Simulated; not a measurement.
# WO+ (quartet): inputs that go wrong

3 inputs are run for WO+ (quartet) as typed; the log has to tell whether the result can be used and what must change.

Program: an electronic-structure code, Gaussian basis. Level of theory: the settings change from run to run. These are calculated values, not measurements.

6 further runs of the same task are left out: 1 that didn't finish, 5 set aside as unsound or not needed. Runs told in other sessions of the task aren't counted.

## 1. The system

The geometry is a PBE0/def2-TZVP stationary point (not a proven minimum) of the parent state, kept for this charge and spin. No spin-orbit coupling is included. Elements past krypton take def2 core potentials.

2 atoms, charge 1, spin multiplicity 4.

Atoms are counted from 1 here; the program's logs count them from 0.

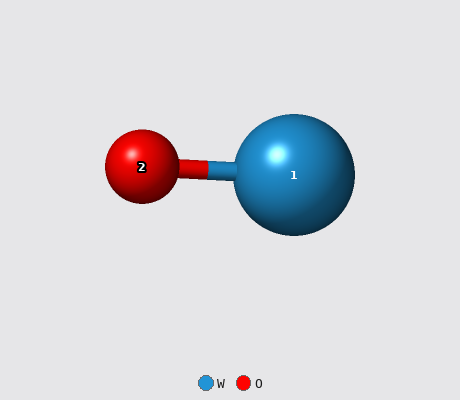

The structure; tungsten blue, oxygen red; atoms are numbered from 1 in the order of the file.

As a file:

```xyz
2
OW
W     0.0000    0.0000    0.0000
O     0.0000    0.0000    1.6312
```

## 2. Attempt 1

in.yaml

```yaml
crystal:
  periodic: [false, false, false]
  atoms:
    - {symbol: W, position_ang: [0.000000, 0.000000, 0.000000]}
    - {symbol: O, position_ang: [0.000000, 0.000000, 1.631200]}
basis:
  gaussian: {orbitals: def2-SVP}
total_charge: 1
magnetization: {spin_polarized: false, initial_magnetization: 3}
correlation: {method: sc_nevpt2, electrons: outside_noble_gas, active_space: {window: {electrons: 5, orbitals: 5}, states: [{multiplicity: 4, weights: [1, 1]}], root: 2}}
accuracy: high
scf: {lower_state_search: light}
```

Launch:

```console
$ dft run in.yaml --threads 1 --pin off --events-out ev --progress --plain --max-ram 2393MiB
```

Standard output:

```text
Error: the active space averages no state 2, counted from zero
```

Wall time 0.03 s (1 thread of Arm Neoverse V1, shared host).

Diagnosis: The run was refused. The root asked for lies beyond the states averaged. Cure: average more states or name a lower root.

## 3. Attempt 2

in.yaml

```yaml
crystal:
  periodic: [false, false, false]
  atoms:
    - {symbol: W, position_ang: [0.000000, 0.000000, 0.000000]}
    - {symbol: O, position_ang: [0.000000, 0.000000, 1.631200]}
basis:
  gaussian: {orbitals: def2-SVP}
total_charge: 1
magnetization: {spin_polarized: false, initial_magnetization: 9}
correlation: {method: mp2, electrons: outside_noble_gas}
output: {forces: true}
```

Same command.

Standard output (excerpt; [...] marks lines left out):

```text
Functional definition: HF
  name "HF"
  cite "Fock, Z. Phys. 61, 126 (1930) doi:10.1007/BF01340294"
  parent pbe
[...]
443 factors; integrals over basis functions are off by at most 9.5e-4 eV
[...]
mean field -3812.63319244 eV, -140.1116855264 hartree, gradient 1.9e-6 eV, S^2 24.750000; 5 other end points of the search recorded, 0 dependent functions left out
[...]
5 core orbitals not correlated: weight in the atoms' cores, before any rotation towards them, 0.702 or more for the frozen orbitals, at most 0.261 for the correlated occupied ones
reference -3812.63319244 eV, -140.1116855264 hartree; 10, 1 occupied and 31, 40 virtual orbitals, 443 factors
second order -3.42480408 eV of doubles, -0.08058309 eV of singles
[...]
Total energy: -3816.13857961 eV, -140.2405061291 hartree
Atom 0 at     0.000000     0.000000     0.000000 Å, force     0.000000     0.000000   -40.202471 eV/Å
Atom 1 at     0.000000     0.000000     1.631200 Å, force    -0.000000    -0.000000    40.202471 eV/Å
Dipole moment:     0.000000     0.000000     2.012341 e Å
```

Run time: 1.3 s. Hardware: 1 thread of Arm Neoverse V1, shared host.

**Diagnosis.** The run converged, which proves nothing about the input. Far too many unpaired electrons are asked for. Its energy belongs to the state of multiplicity 10, not to the quartet that was meant. Cure: set initial_magnetization to that of the wanted state.

## 4. Attempt 3

in.yaml

```yaml
crystal:
  periodic: [false, false, false]
  atoms:
    - {symbol: W, position_ang: [0.000000, 0.000000, 0.000000]}
    - {symbol: O, position_ang: [0.000000, 0.000000, 1.631200]}
basis:
  gaussian: {orbitals: def2-SVP}
total_charge: 1
magnetization: {spin_polarized: false, initial_magnetization: 3}
correlation: {method: fic_mrcisd_q, electrons: all, active_space: {window: {electrons: 5, orbitals: 5}, places: [1, 2]}}
```

Launched as before.

Standard output:

```text
Error: invalid value for `correlation.active_space`: name one of window, places and ras
```

Run time: 0.03 s. Hardware: 1 thread of Arm Neoverse V1, shared host.

Diagnosis: The run was refused. The active space is defined twice. Fix: keep one definition.

## 5. Summary

| attempt | level | ended | cause | time |
| --- | --- | --- | --- | --- |
| 1 | NEVPT2(5,5)/def2-SVP | refused | the root asked for lies beyond the states averaged | 0.03 s |
| 2 | MP2 on ROHF/def2-SVP | converged | far too many unpaired electrons are asked for | 1.3 s |
| 3 | MRCISD+Q(5,5)/def2-SVP | refused | the active space is defined twice | 0.03 s |

2 refused, 1 converged. The input that converges on a wrong geometry or spin is the dangerous one: no error points at it, so geometry and ⟨S²⟩ have to be checked.
